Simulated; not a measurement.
## Run report: PbF2, single-point calculation

System: PbF2 (3 atoms in the cell).
Method: DFT PBE, scalar-relativistic, plane waves, PAW, no spin polarisation.

The structure derives from a Materials Project entry.

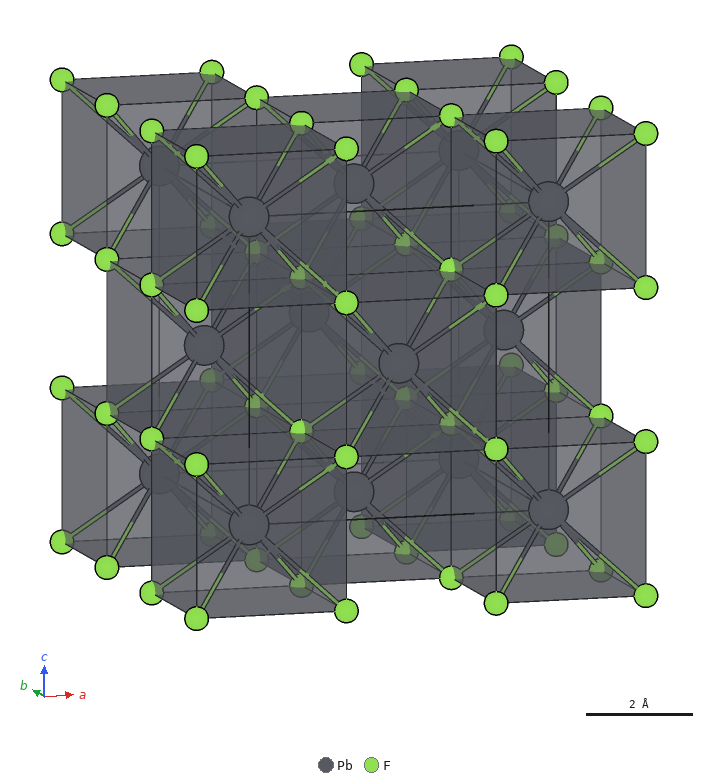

**Figure 1.** The structure (polyhedral view of the cell 4 times as large as that of the calculation, set on its symmetry axes, seen slightly off an axis; polyhedra are completed across the faces of the cell).

### Input
```yaml
crystal:
  lattice:
    - [0.0, 2.9579484323, 2.9579484323]
    - [2.9579484323, 0.0, 2.9579484323]
    - [2.9579484323, 2.9579484323, 0.0]
  atoms:
    - { symbol: Pb, position: [0.0, 0.0, 0.0] }
    - { symbol: F, position: [0.75, 0.75, 0.75] }
    - { symbol: F, position: [0.25, 0.25, 0.25] }
basis:
  ecutwfc: 420
kpoints:
  mp_grid: { grid: [6, 6, 6] }
hamiltonian:
  xc: pbe
scf:
  occupations: { method: gaussian, width: 0.1 }
output:
  forces: true
  stress: true
  eigenvalues: true
```

Command:
```bash
dft run input.yaml --threads 8 --pin off --max-ram 14336MiB --backend cpu --events-out ev --progress --plain --runs-dir out
```

### The program's output
```
Engine: dft, aarch64-unknown-linux-gnu
Pseudopotentials: kind: paw
Pseudopotential: Pb, paw, valence charge 14, recommended cutoff 420 eV (normal), Pb.paw
Pseudopotential: F, paw, valence charge 7, recommended cutoff 420 eV (normal), F.paw
Functional definition: PBE
  parameter kappa = 0.804
  parameter beta = 0.06672455060314922
  exchange = pbe_x(kappa = kappa, mu = beta*pi^2/3)
  correlation = pbe_c(beta = beta)
Crystal: 3 atoms, lattice volume = 51.761 Å³
Basis set: ecut = 420 eV, 965 PW (Γ), exchange–correlation on 60×60×60 points (8 copies of the dense FFT grid, shifted against one another)
Bands: 18, of which v1, the nominal top of the filled ones, is band 14 counted from 1 (13 counted from 0)
Symmetry: 48 space group operations
Space group: Fm-3m (ITA 225), of the structure as read, at distance tolerance 3.7e-5 Å
k-points: 16 of 216
Non-local potential: Pb, projectors of the file, l = 0: 2, l = 1: 2, l = 2: 2, l = 3: 2
Non-local potential: F, projectors of the file, l = 0: 2, l = 1: 2, l = 2: 1
PAW form: soft (Blöchl's): semilocal exchange-correlation on the pseudo side does not see the compensation charge
PAW one-centre angular grid: Pb, 590 points (default); XC on 64 Gauss nodes
PAW one-centre angular grid: F, 110 points (default); XC on 64 Gauss nodes
Initial density: superposition of atomic densities (neutral atoms: chi_scale 0, normalization atom), corrected by the library's trained network
Initial wavefunctions: pseudopotential atomic-orbital guess
Functional: x = pbe(κ = 0.804, μ = 0.2195149727645171), c = pbe(β = 0.06672455060314922)
SCF iter   1: F=—  HF=-13524.691138 eV  |F-HF|=—  |Δ(HF+E_count)|=         —  Δρ=4.81e-4  dr2=5.57e-5  ethr=1.77e-3  ⟨swp⟩=5.6  Hψ=1439  notcnv=0
preconditioner: auto → none  [insulator: Δε(μ)=4.439 eV  Ē_g=17.204 eV  σ=0.100 eV  W_gap=1.00  n_scr=14 (ndim 8)  ℏωp=27.3 eV  f_vac=0.131  D(μ)=0.00/eV (n_scr^D=0)  ε∞_Penn≈3.5]
SCF iter   2: F=—  HF=-13524.690296 eV  |F-HF|=—  |Δ(HF+E_count)|=   8.42e-4  Δρ=4.73e-4  dr2=4.96e-5  ethr=1.99e-7  ⟨swp⟩=3.2  Hψ=748  notcnv=0
SCF iter   3: F=—  HF=-13524.690330 eV  |F-HF|=—  |Δ(HF+E_count)|=   3.33e-5  Δρ=1.88e-4  dr2=4.90e-6  ethr=1.77e-7  ⟨swp⟩=2.1  Hψ=395  notcnv=0
SCF iter   4: F=—  HF=-13524.690371 eV  |F-HF|=—  |Δ(HF+E_count)|=   4.11e-5  Δρ=7.29e-5  dr2=1.93e-6  ethr=1.75e-8  ⟨swp⟩=2.0  Hψ=510  notcnv=0
SCF iter   5: F=—  HF=-13524.690370 eV  |F-HF|=—  |Δ(HF+E_count)|=   5.42e-7  Δρ=3.00e-5  dr2=2.70e-7  ethr=6.88e-9  ⟨swp⟩=2.2  Hψ=489  notcnv=0
SCF iter   6: F=-13524.690370 eV  HF=-13524.690370 eV  |F-HF|=2.84e-9  |Δ(HF+E_count)|=   9.52e-8  Δρ=2.38e-6  dr2=1.08e-9  ethr=3.57e-10  ⟨swp⟩=5.6  Hψ=1279  notcnv=0
SCF 1 converged in 6 iterations: F = -13524.690370 eV  dr2 = 1.08e-9
  greatest PAW one-centre occupation: 0.984 electrons in one spin orbital (limit 2), on the Pb atom at site 0 (counted from 0), in its partial waves of l = 2
```

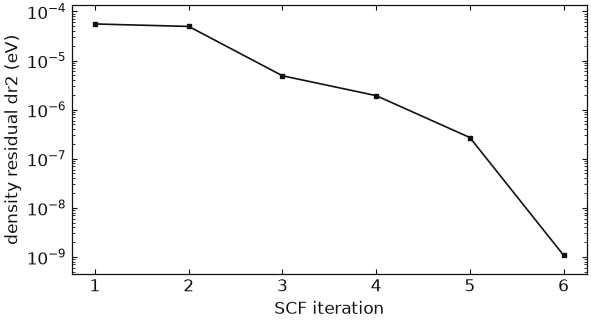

**Figure 2.** Convergence of the self-consistent field: density residual dr2 against the SCF iteration. The residual falls at every step.

```
SCF converged after 6 iterations
Free energy (F): -13524.690370 eV
Harris-Foulkes:  -13524.690370 eV  (|F-HF|=2.84e-9)
Internal energy: -13524.690370 eV  (E = F + TS)
E sigma→0 (E₀):  -13524.690370 eV
Fermi energy:    7.319884 eV
--- Per-component energies (eV) ---
  E_band       = -121.124769
  E_kinetic    = 698.871361
  E_local      = -2247.765789  (includes V_loc(G=0)·N_el)
  E_nonlocal   = 497.018423
  E_hartree    = 863.901789
  E_xc         = -381.934526
  E_vxc        = -338.526964  (∫ρ·V_xc dr)
  E_paw        = -10801.735674  (= ΣΔE_a)
  E_vpaw       = -458.529796  (= ΣTr[D̂ρ^β])
  E_aug_tail   = 0.004099  (compensation charges beyond the density's cutoff)
  E_ewald      = -2153.050052
  E_smearing   = -0.000000  (= −TS)
  E_closure    = -0.000000  (closes the sum)
  Σ components = -13524.690370   (vs F -13524.690370, Δ=0.00e0)
--- Forces (eV/Å), atoms counted from 1 ---
  atom   1  Pb    -0.00000000     0.00000000    -0.00000000
  atom   2  F      0.00000000     0.00000000     0.00000000
  atom   3  F      0.00000000     0.00000000    -0.00000000
  max |Σ_I F_I| component: 2.78e-17 eV/Å
--- Stress (GPa, compression-positive) ---
        3.148536      -0.000000       0.000000
        0.000000       3.148536      -0.000000
       -0.000000      -0.000000       3.148536
  P = ⅓ Tr σ = 3.1485 GPa (31.485 kbar)
--- Band table (eV; the first three rows and the last of 16) ---
  k-point 0: bands = ["-16.0318", "-15.4035", "-9.3320", "-9.3320", "-9.3320", "-9.2716", "-9.2716", "0.4810", "2.6000", "2.6000", "2.6000", "3.0956", "3.0956", "3.0956", "11.9020", "11.9020", "11.9020", "15.7804"]
  k-point 1: bands = ["-15.9791", "-15.4513", "-9.3217", "-9.3217", "-9.2762", "-9.2708", "-9.2708", "0.0423", "2.4109", "2.5457", "2.5457", "3.0537", "3.0537", "3.7552", "11.0968", "12.1229", "12.1229", "17.1895"]
  k-point 2: bands = ["-15.8533", "-15.5633", "-9.3135", "-9.3135", "-9.2566", "-9.2566", "-9.1691", "-0.5809", "2.1647", "2.4410", "2.4410", "2.9700", "2.9700", "4.6833", "10.3382", "12.5752", "12.5752", "18.3460"]
  k-point 15: bands = ["-15.7215", "-15.6673", "-9.2980", "-9.2569", "-9.2418", "-9.2072", "-9.1336", "-1.3093", "1.3812", "1.9290", "2.9102", "3.4658", "3.5754", "5.0849", "10.3773", "12.0442", "12.6915", "14.9654"]
```

### Results in brief

| quantity | value |
| --- | --- |
| outcome | converged |
| space group (tolerance 0.01 Å) | Fm-3m (225) |
| electrons treated | 28 |
| free energy | −13524.6904 eV |
| Fermi energy | 7.320 eV |
| gap on the k-point mesh | 4.44 eV |
| pressure | 3.15 GPa |
| largest force (length of the vector) | under 0.001 eV/Å |
| hardware | 8 threads of Arm Neoverse V1, 24 GiB of memory available, shared host |
| wall time | 0.87 s (CPU time 1.9 s) |
| peak memory | 0.33 GiB |

### Notes

Spin–orbit coupling is left out, which matters for Pb.
